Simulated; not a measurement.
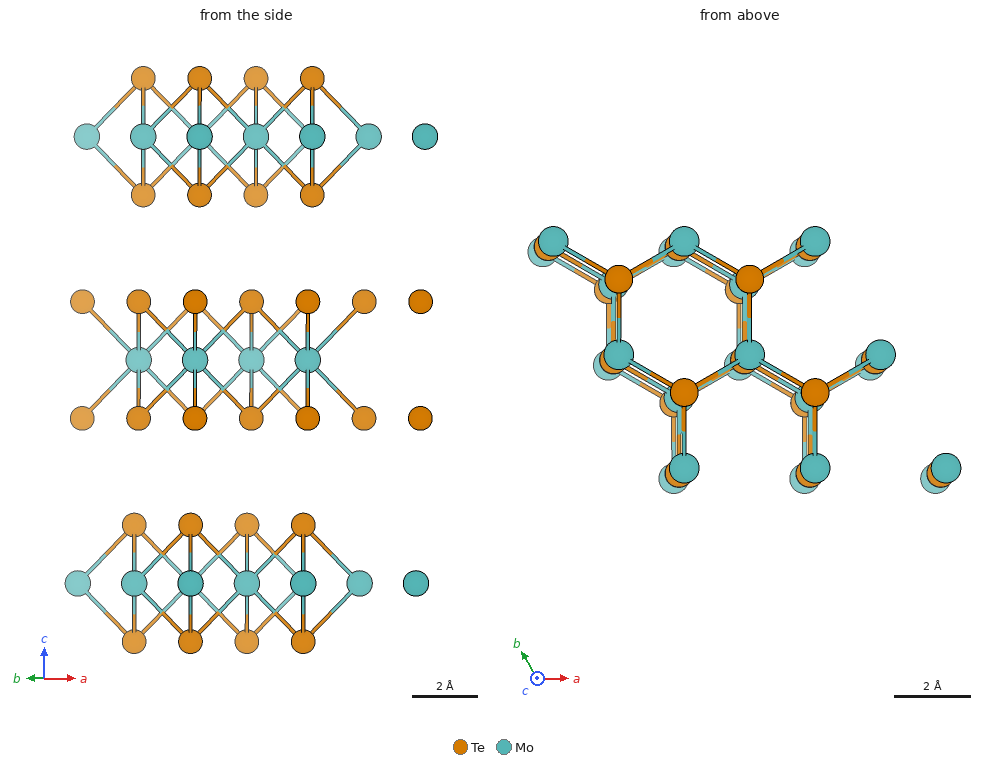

A ball-and-stick picture of a periodic slab, seen from the side and from above. The surface normal points up in side views; the vacuum is left out. 2×2 cells are drawn in the plane, with atoms at the edges repeated.

The cell holds 6 Te, 3 Mo.

**Are the two faces alike, and what ends them?**

The top face ends in Te, the bottom face in Te. The two faces are alike.

**What height do the atoms span?**

About 17 Å from the lowest to the highest atom.

**Count the planes and say what each contains, starting at the top.**

Nine planes: Te / Mo / Te / Te / Mo / Te / Te / Mo / Te.

It goes back to a structure listed in the Materials Project. The cell was then strained or its atoms displaced on purpose. A calculation with the program used it as input.

Timing: the LDA single point behind this (9 atoms in its input) took 43 s of wall time on 2 threads of Intel Xeon 6975P-C (Granite Rapids), with a peak memory of 1.5 GiB. The host was shared with other jobs. The program was a development build.
